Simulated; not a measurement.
# SiO2 (P3_121):Mg_Si, thermodynamic levels from a 72-atom cell

Charge states of Mg_Si in SiO2 (P3_121), set against the band edges. Model: a cell of 72 host atoms with 1 Si taken out and 1 Mg put in.

Calculated with an electronic-structure code; place-levels on r2SCAN runs: charge-transition levels and formation energies with image-charge correction and potential alignment at the atomic sites; PAW set soft_1.

### Step 1. The starting structure

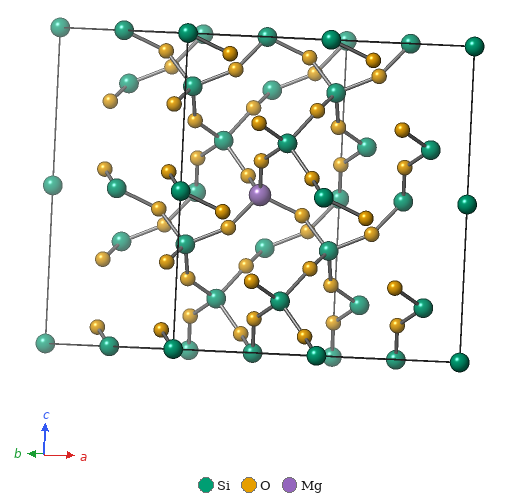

The starting structure, seen slightly off an axis (silicon teal, oxygen orange, magnesium purple). Bonds to atoms that aren't drawn are left out. Some periodic images of atoms are drawn too.

The cell holds 72 atoms: 23 Si, 48 O and 1 Mg. Cell: a = 9.842 Å, b = 9.842 Å, c = 10.833 Å, α = 90.0°, β = 90.0°, γ = 120.0°. It derives from SiO2 (space group P3_121). Nearest the centre at fractional (0.266, 0.266, 0.500): Mg10 at 0.00 Å, O9 at 1.61 Å, O14 at 1.61 Å, O16 at 1.62 Å, O4 at 1.62 Å, Si30 at 3.06 Å, Si38 at 3.06 Å, Si12 at 3.06 Å.

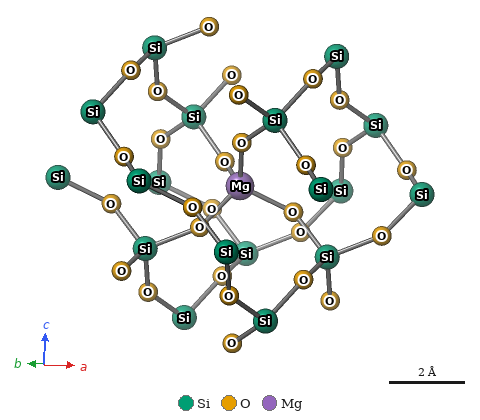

The atoms within 5 Å of the centre.

Structure file:

```xyz
72
Lattice="9.8422 0.0000 0.0000 -4.9211 8.5236 0.0000 0.0000 0.0000 10.8331" Properties=species:S:1:pos:R:3 pbc="T T T"
Si    1.3066    2.2631    0.0000
Si   -1.1539    1.9987    3.6110
Si    2.3079    0.0000    1.8055
O     0.3072    1.7610    4.2497
O     0.7818    3.6474    0.6387
O    -1.0891    3.1152    2.4442
O     1.3715    1.1466    1.1668
O     3.2424    0.6144    2.9723
O     2.7678    2.5008    4.7778
Mg    1.3066    2.2631    5.4165
Si   -1.1539    1.9987    9.0276
Si    2.3079    0.0000    7.2220
O     0.3072    1.7610    9.6663
O     0.7818    3.6474    6.0552
O    -1.0891    3.1152    7.8608
O     1.3715    1.1466    6.5833
O     3.2424    0.6144    8.3889
O     2.7678    2.5008   10.1944
Si   -1.1539    6.5249    0.0000
Si   -3.6145    6.2605    3.6110
Si   -0.1527    4.2618    1.8055
O    -2.1533    6.0228    4.2497
O    -1.6787    7.9092    0.6387
O    -3.5496    7.3770    2.4442
O    -1.0891    5.4084    1.1668
O     0.7818    4.8762    2.9723
O     0.3072    6.7626    4.7778
Si   -1.1539    6.5249    5.4165
Si   -3.6145    6.2605    9.0276
Si   -0.1527    4.2618    7.2220
O    -2.1533    6.0228    9.6663
O    -1.6787    7.9092    6.0552
O    -3.5496    7.3770    7.8608
O    -1.0891    5.4084    6.5833
O     0.7818    4.8762    8.3889
O     0.3072    6.7626   10.1944
Si    6.2277    2.2631    0.0000
Si    3.7672    1.9987    3.6110
Si    7.2290    0.0000    1.8055
O     5.2283    1.7610    4.2497
O     5.7029    3.6474    0.6387
O     3.8320    3.1152    2.4442
O     6.2926    1.1466    1.1668
O     8.1635    0.6144    2.9723
O     7.6889    2.5008    4.7778
Si    6.2277    2.2631    5.4165
Si    3.7672    1.9987    9.0276
Si    7.2290    0.0000    7.2220
O     5.2283    1.7610    9.6663
O     5.7029    3.6474    6.0552
O     3.8320    3.1152    7.8608
O     6.2926    1.1466    6.5833
O     8.1635    0.6144    8.3889
O     7.6889    2.5008   10.1944
Si    3.7672    6.5249    0.0000
Si    1.3066    6.2605    3.6110
Si    4.7684    4.2618    1.8055
O     2.7678    6.0228    4.2497
O     3.2424    7.9092    0.6387
O     1.3715    7.3770    2.4442
O     3.8320    5.4084    1.1668
O     5.7029    4.8762    2.9723
O     5.2283    6.7626    4.7778
Si    3.7672    6.5249    5.4165
Si    1.3066    6.2605    9.0276
Si    4.7684    4.2618    7.2220
O     2.7678    6.0228    9.6663
O     3.2424    7.9092    6.0552
O     1.3715    7.3770    7.8608
O     3.8320    5.4084    6.5833
O     5.7029    4.8762    8.3889
O     5.2283    6.7626   10.1944
```

The host's dielectric constants go in as inputs: (2.49, 2.49, 2.52) for the electrons alone, (4.64, 4.64, 4.86) with the ions, computed on the host (DFPT, PBEsol, on the r2SCAN cell), and a cell off the functional's own equilibrium shifts the ionic part.

The cell's shortest repeat is 9.8 Å.

### Step 2. What was run first

Levels follow from differences of total energies between charge states, each relaxed by itself.

Each atom starts 0.05 Å or so off its site in a random direction: a symmetric start keeps its symmetry, and would miss off-centre moves and Jahn–Teller distortions. Forces are taken at one point at (¼, ¼, ¼). The cell holds 2 electrons more than the neutral one, with a uniform background that keeps it neutral on the whole.

The sampling was tested on the host first: at the k-points planned (1x1x1 shifted 0.25 0.25 0.25) its energy lies 0.000 eV an atom from the dense-mesh value, under the bound of 0.02 eV set for this test; that bounds the host's error, not the defect's.

One state's input; the others differ in charge, spin, start and seed, and in occupations where the table says so.

Input file qm2.relax/input.yaml:

```yaml
crystal:
  lattice:
    - [4.92110207, 0.0, 0.0]
    - [-2.46055103, 4.2617994, 0.0]
    - [0.0, 0.0, 5.41653476]
  atoms:
    - { symbol: Si, position: [0.53102872, 0.53102872, 0.0] }
    - { symbol: Si, position: [0.0, 0.46897128, 0.66666667] }
    - { symbol: Si, position: [0.46897128, 0.0, 0.33333333] }
    - { symbol: O, position: [0.26903805, 0.413213, 0.78458424] }
    - { symbol: O, position: [0.586787, 0.85582505, 0.11791757] }
    - { symbol: O, position: [0.14417495, 0.73096195, 0.4512509] }
    - { symbol: O, position: [0.413213, 0.26903805, 0.21541576] }
    - { symbol: O, position: [0.73096195, 0.14417495, 0.5487491] }
    - { symbol: O, position: [0.85582505, 0.586787, 0.88208243] }
  supercell: [2, 2, 2]
  defects: [{ substitution: { at: 9, symbol: Mg } }]
total_charge: -2
basis:
  ecutwfc: 500
  xc_grid: 2
hamiltonian:
  xc: r2scan
  pseudopotentials: { kind: paw, paw: { folder: soft_1 } }
kpoints:
  mp_grid: { grid: [1, 1, 1], shift: [0.25, 0.25, 0.25] }
scf:
  occupations: { method: fixed }
  max_iter: 80
output:
  forces: true
  charged_corrections: { epsilon: [2.49, 2.49, 2.52], static_epsilon: [4.64, 4.64, 4.86] }
relax:
  f_tol: 0.02
  max_steps: 80
  random_displacement: { amplitude: 0.05, seed: 7382 }
checkpoint:
  write: "../qm2.relax.run"
  compress: false
  write_wavefunctions: true
  write_every: 100000
```

Command:

```console
$ dft run input.yaml --threads 8 --pin off --max-ram 15073MiB --backend cpu --events-out ev --progress --plain --runs-dir out
```

The relaxed structure is kept and the sampling changed to a 2×2×2 shifted mesh.

The run of this state that the levels use, under r2SCAN:

Input file qm2.point/input.yaml:

```yaml
crystal:
  checkpoint: "../qm2.relax.run"
  host: checkpoint
total_charge: -2
basis:
  ecutwfc: 500
  xc_grid: 2
hamiltonian:
  xc: r2scan
  pseudopotentials: { kind: paw, paw: { folder: soft_1 } }
kpoints:
  mp_grid: { grid: [2, 2, 2], shift: [0.5, 0.5, 0.5] }
scf:
  occupations: { method: fermi_dirac, width: 0.01 }
  max_iter: 80
output:
  forces: true
  eigenvalues: true
  charged_corrections:
    epsilon: [2.49, 2.49, 2.52]
    static_epsilon: [4.64, 4.64, 4.86]
    defect_position: [0.265514, 0.265514, 0.5]
  eigenstates: { localisation: true }
  populations: true
checkpoint:
  read: "../qm2.relax.run"
  write: "../qm2.point.run"
  compress: false
  write_wavefunctions: false
  write_every: 100000
```

Relaxations under r2SCAN at one point at (¼, ¼, ¼); times on 8 threads of Intel Xeon Platinum 8223CL at 3.00GHz (Skylake/Cascade Lake), shared host:

```csv
charge,moment (μB),occupations,outcome,steps,largest displacement against the far atoms (Å),time
−2,0,fixed,converged,7,0.47,56 s
−1,1,fixed,converged,11,0.44,4.2 min
0,0,fixed,converged,9,0.42,2 min
0,2,fixed,converged,9,0.44,4 min
+1,1,fixed,converged,10,0.51,3.6 min
+1,3,fixed,converged,11,0.50,3.5 min
```

Single points under r2SCAN at a 2×2×2 shifted mesh; times on 8 threads of Intel Xeon Platinum 8223CL at 3.00GHz (Skylake/Cascade Lake), shared host:

```
charge  moment (μB)  occupations    outcome     time
    −2            0  fermi-dirac  converged     34 s
    −1            1  fermi-dirac  converged  2.4 min
     0            0  fermi-dirac  converged     45 s
     0            2  fermi-dirac  converged    2 min
    +1            1  fermi-dirac  converged     96 s
    +1            3  fermi-dirac  converged  1.7 min
```

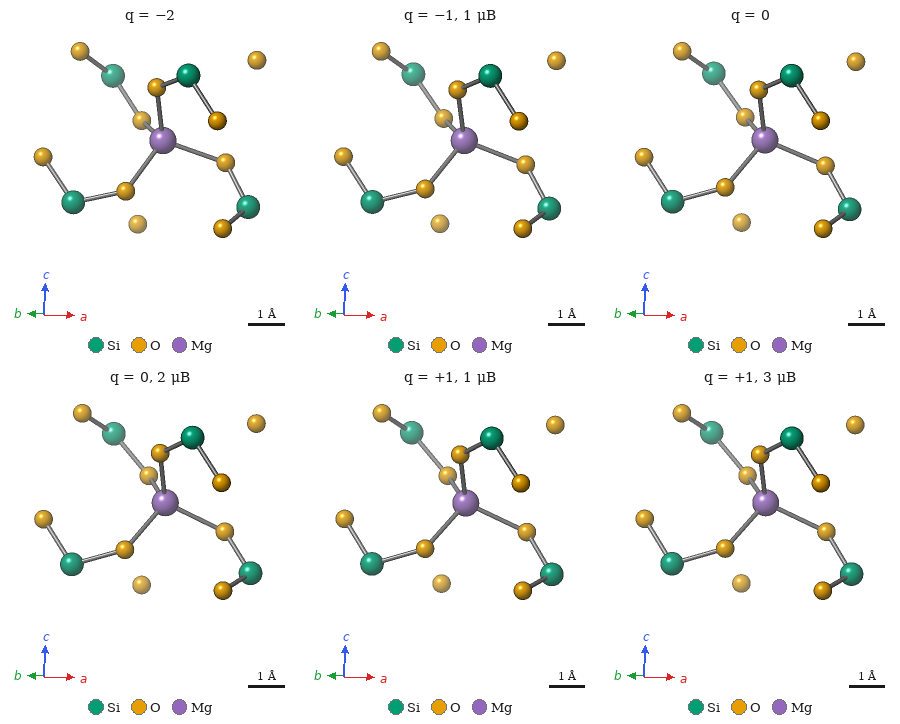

The structures near the centre after relaxation with r2SCAN, by charge. Bonds to atoms that aren't drawn are left out.

Distances (Å) from Mg10 to the nearest atoms after relaxation with r2SCAN:

| charge | moment (μB) | 1. | 2. | 3. | 4. | 5. | 6. |
| --- | --- | --- | --- | --- | --- | --- | --- |
| −2 | 0 | O 1.89 | O 1.89 | O 1.91 | O 1.91 | Si 3.10 | Si 3.10 |
| −1 | 1 | O 1.88 | O 1.88 | O 1.91 | O 1.91 | Si 3.15 | Si 3.15 |
| 0 | 0 | O 1.88 | O 1.89 | O 1.90 | O 1.90 | Si 3.17 | Si 3.18 |
| 0 | 2 | O 1.89 | O 1.89 | O 1.90 | O 1.90 | Si 3.20 | Si 3.20 |
| +1 | 1 | O 1.89 | O 1.89 | O 1.94 | O 1.94 | Si 3.22 | Si 3.22 |
| +1 | 3 | O 1.89 | O 1.89 | O 1.93 | O 1.93 | Si 3.22 | Si 3.23 |

### Step 3. Levels against the band edges, r2SCAN

A charged cell interacts with its images and the background, and its potential has another zero than the host's. place-levels removes the first by a point-charge model, screened by the static dielectric constant since the ions have relaxed around the charge, and the second by comparing potentials at atoms far from the defect.

The host is a run of the defect-free crystal in the same cutoffs, grids and k-points, so that basis and sampling errors cancel in part in the differences. The host is run in a cell of 9 atoms on a matching mesh. Its band edges are searched through the zone by a band path, so the gap is smaller than, or equal to, that on the mesh. Chemical potentials are energies per atom of Si (diamond) and Mg (hcp), run with the same functional and cutoff.

Input file levels.point.yaml:

```yaml
host:
  run: host.point.run
states: [qm2.point.run, qm1_M1.point.run, q0.point.run, q0_M2.point.run, qp1_M1.point.run, qp1_M3.point.run]
geometry_from:
  qm2.point.run: qm2.relax.run
  qm1_M1.point.run: qm1_M1.relax.run
  q0.point.run: q0.relax.run
  q0_M2.point.run: q0_M2.relax.run
  qp1_M1.point.run: qp1_M1.relax.run
  qp1_M3.point.run: qp1_M3.relax.run
  host.point.run: host.relax.run
chemical_potentials:
  Si:
    energy: -639.06578
    dataset: <sha256 of the dataset>
  Mg:
    energy: -1926.407918
    dataset: "<sha256 of the dataset>"
epsilon: [2.49, 2.49, 2.52]
static_epsilon: [4.64, 4.64, 4.86]
vertical:
  - { from: qm2.point.run, to: qm2.point_neutral.run }
  - { from: qm1_M1.point.run, to: qm1_M1.point_neutral.run }
  - { from: qp1_M1.point.run, to: qp1_M1.point_neutral.run }
  - { from: qp1_M3.point.run, to: qp1_M3.point_neutral.run }
```

Command:

```console
$ dft place-levels levels.point.yaml -- --threads 8 --pin off --max-ram 15073MiB
```

Numbers of over 12 decimals in the logs are rounded to 6 here.

What it wrote:

```text
[... repeated set-up lines and file paths are left out, and long positions are rounded to six places ...]
(+1/0) 0.222 eV above the valence edge, 6.380 eV under the conduction edge
(0/-1) 1.153 eV above the valence edge, 5.449 eV under the conduction edge
(-1/-2) 2.344 eV above the valence edge, 4.258 eV under the conduction edge
formation energy of charge +1: +7.197 eV with the Fermi level at the valence edge
formation energy of charge 0: +7.419 eV with the Fermi level at the valence edge
formation energy of charge -1: +8.572 eV with the Fermi level at the valence edge
formation energy of charge -2: +10.916 eV with the Fermi level at the valence edge
vertical -2 to 0: no energy, since no alignment is typed
  the change from vertical[0].from (qm2.point.run) to vertical[0].to (qm2.point_neutral.run): by its potential at epsilon [2.49, 2.49, 2.52] it stands at 0.266 0.266 0.499, with an rms radius of about 3.5 Å (1.7 1.7 2.5 Å across the planes of the cell's [...]
vertical -1 to 0: no energy, since no alignment is typed
  the change from vertical[1].from (qm1_M1.point.run) to vertical[1].to (qm1_M1.point_neutral.run): by its spins about the atoms it stands at 0.238 0.237 0.500, with an rms radius of about 2.7 Å (1.4 1.4 1.7 Å across the planes of the cell's vectors); [...]
vertical +1 to 0: no energy, since no alignment is typed
  the change from vertical[2].from (qp1_M1.point.run) to vertical[2].to (qp1_M1.point_neutral.run): by its potential at epsilon [2.49, 2.49, 2.52] it stands at 0.350 0.346 0.496, with an rms radius of about 2.2 Å (1.1 1.1 1.6 Å across the planes of the cell's [...]
vertical +1 to 0: no energy, since no alignment is typed
  the change from vertical[3].from (qp1_M3.point.run) to vertical[3].to (qp1_M3.point_neutral.run): by its potential at epsilon [2.49, 2.49, 2.52] it stands at 0.344 0.345 0.499, with an rms radius of about 2.2 Å (1.1 1.1 1.6 Å across the planes of the cell's [...]
  edges by r2scan, gap 6.602 eV; the host is sampled to repeats of 19.68 Å
  the defect's cells are sampled to repeats of 19.68 Å, like sampling
  charge +1: -44004.5579 eV with its correction of +0.301 eV, at epsilon [4.64, 4.64, 4.86], aligned at sites: -0.1471 eV, mean over 31 atomic sites at or beyond 4.92 Å from the defect at [0.2655, 0.2655, 0.5000], with -0.003035 for the charge's moments and [...]
  charge 0: +0.000 eV for its dipole among its images, +0.000 omitted
  charge -1: -43999.1626 eV with its correction of +0.430 eV, at epsilon [4.64, 4.64, 4.86], aligned at sites: +0.0182 eV, mean over 31 atomic sites at or beyond 4.92 Å from the defect at [0.2655, 0.2655, 0.5000], with +0.005730 for the charge's moments and [...]
  charge -2: -43994.8086 eV with its correction of +1.625 eV, at epsilon [4.64, 4.64, 4.86], aligned at sites: +0.0837 eV, mean over 31 atomic sites at or beyond 4.92 Å from the defect at [0.2655, 0.2655, 0.5000], with +0.008036 for the charge's moments and [...]
  charge +1: states[4] (qp1_M1.point.run) stands 0.012 eV higher, with a moment of 1.00 μB against 3.00
  charge 0: states[2] (q0.point.run) stands 0.522 eV higher, with a moment of 0.00 μB against 2.00
  states[2] (q0.point.run): levels filled in part (TS 0.007 eV): its energy is of no whole electron's
  of states[5] (qp1_M3.point.run): the far atoms show a dipole or second moment of the defect's charge, for which the correction takes or leaves out 0.059 eV: further moments aren't read, and the relaxed atoms' own pattern can pass for one, so compare a [...]
  of states[3] (q0_M2.point.run): its displacements don't fall off away from the defect: farther atoms stand 0.08 Å off the host's places. [...]
  of states[1] (qm1_M1.point.run): its alignment with the host at atomic sites is doubtful: the mean over the far sites moves by -0.0508 eV from their farther parts to their nearer, more than 0.05 eV. [...]
  of states[0] (qm2.point.run): it parts from the run at its places by a charge that spreads by about 2.5 Å along one vector (1.9 Å or more is wide), by its potential at epsilon [2.49, 2.49, 2.52], taken for that of held ions (one typed too small widens it), [...]
  of states[4] (qp1_M1.point.run): the far atoms show a dipole or second moment of the defect's charge, for which the correction takes or leaves out 0.062 eV: further moments aren't read, and the relaxed atoms' own pattern can pass for one, so compare a [...]
  of states[2] (q0.point.run): its displacements don't fall off away from the defect: farther atoms stand 0.071 Å off the host's places. [...]
  of vertical[0].from (qm2.point.run): its displacements don't fall off away from the defect: farther atoms stand 0.074 Å off the host's places. [...]
  vertical[0].to (qm2.point_neutral.run): levels filled in part (TS 0.022 eV): its energy is of no whole electron's
  of vertical[0].to (qm2.point_neutral.run): its displacements don't fall off away from the defect: farther atoms stand 0.074 Å off the host's places. [...]
  of vertical[1].from (qm1_M1.point.run): its displacements don't fall off away from the defect: farther atoms stand 0.068 Å off the host's places. [...]
  vertical[1].to (qm1_M1.point_neutral.run): levels filled in part (TS 0.014 eV): its energy is of no whole electron's
  of vertical[1].to (qm1_M1.point_neutral.run): its displacements don't fall off away from the defect: farther atoms stand 0.068 Å off the host's places. [...]
  of vertical[2].from (qp1_M1.point.run): its displacements don't fall off away from the defect: farther atoms stand 0.072 Å off the host's places. [...]
  vertical[2].to (qp1_M1.point_neutral.run): levels filled in part (TS 0.011 eV): its energy is of no whole electron's
  of vertical[2].to (qp1_M1.point_neutral.run): its displacements don't fall off away from the defect: farther atoms stand 0.072 Å off the host's places. [...]
  of vertical[3].from (qp1_M3.point.run): its displacements don't fall off away from the defect: farther atoms stand 0.072 Å off the host's places. [...]
  vertical[3].to (qp1_M3.point_neutral.run): levels filled in part (TS 0.011 eV): its energy is of no whole electron's
  of vertical[3].to (qp1_M3.point_neutral.run): its displacements don't fall off away from the defect: farther atoms stand 0.072 Å off the host's places. [...]
```

Wall time 0.74 s (8 threads of Intel Xeon Platinum 8223CL at 3.00GHz (Skylake/Cascade Lake), shared host).

(Part 1 of 2 ends here.)

[Logs are printed without paths, hosts, clocks, repeated set-up lines and the standing remarks that a program may print on its own settings, such as how far it seeks lower states.]

[Hosts, paths, dates, database ids (printed as entryN), source tags and the programs' standing remarks are cut or masked in the printed files.]

[Where a table of states has a column of steps, it counts the stored structures, which are thinned; the runs took as many ionic steps or more.]

[A defect's name tells the site on which it was built; relaxed atoms can leave that site.]

[For some hosts the program warned that the k-mesh of the response run may be too coarse for force constants and the static dielectric constant; such warnings are not shown here.]
